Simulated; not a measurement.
# Band structure of SnTe by r²SCAN, PBE and PBEsol

SnTe (space group Fm3̄m, No. 225), a = 6.302 Å. The same cell and path were run with r²SCAN, PBE and PBEsol. Each set has its zero at its own valence-band top.

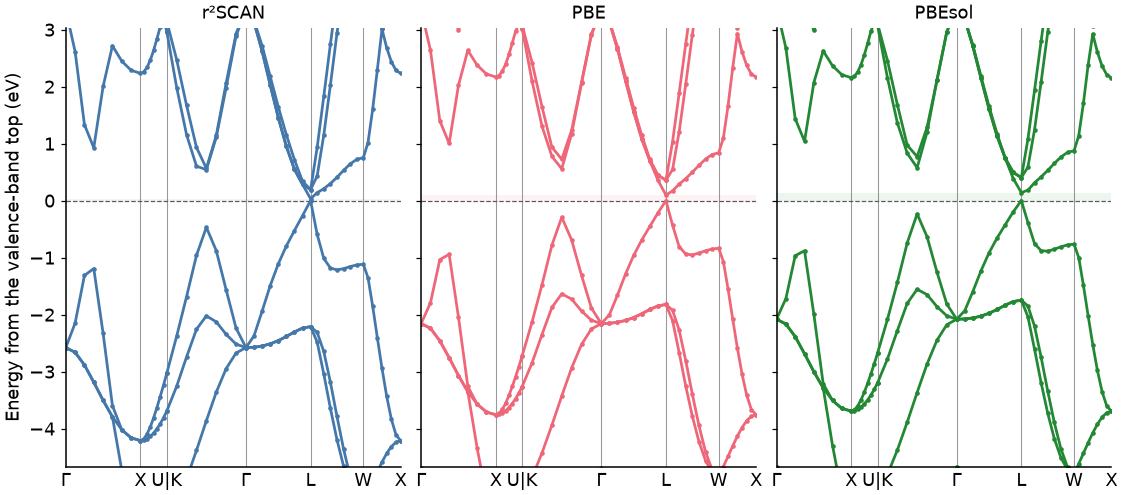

| functional | gap on the path (eV) | smallest vertical gap (eV) | valence top | conduction bottom |
| --- | --- | --- | --- | --- |
| r²SCAN | 0.03 | 0.03 | L | L |
| PBE | 0.10 | 0.10 | L | L |
| PBEsol | 0.14 | 0.14 | L | L |

PBEsol gives the widest gap on this path, 0.14 eV, and r²SCAN the narrowest, 0.03 eV: 0.11 eV apart. Both band edges stay at the same points. The run leaves out spin–orbit coupling, which for Te and Sn splits and shifts bands noticeably.

Values given without a source come from calculations.

What the underlying runs cost (SnTe, 2 atoms, k-mesh 10×10×10), all on 4 threads of Intel Xeon Platinum 8375C at 2.90GHz (Ice Lake), shared host:

| run | level | cutoff | dense mesh | wall time |
| --- | --- | --- | --- | --- |
| SCF | PBEsol | 420 eV | – | 0.92 s |
| SCF, dense-mesh levels and bands, from a saved state | PBEsol | 420 eV | 18×18×18 | 2.7 s |
| SCF | r2SCAN | 500 eV | – | 2.1 s |
| SCF, dense-mesh levels and bands, from a saved state | r2SCAN | 500 eV | 16×16×16 | 3.9 s |
| SCF | PBE | 420 eV | – | 0.85 s |
| SCF, dense-mesh levels and bands, from a saved state | PBE | 420 eV | 18×18×18 | 2.7 s |
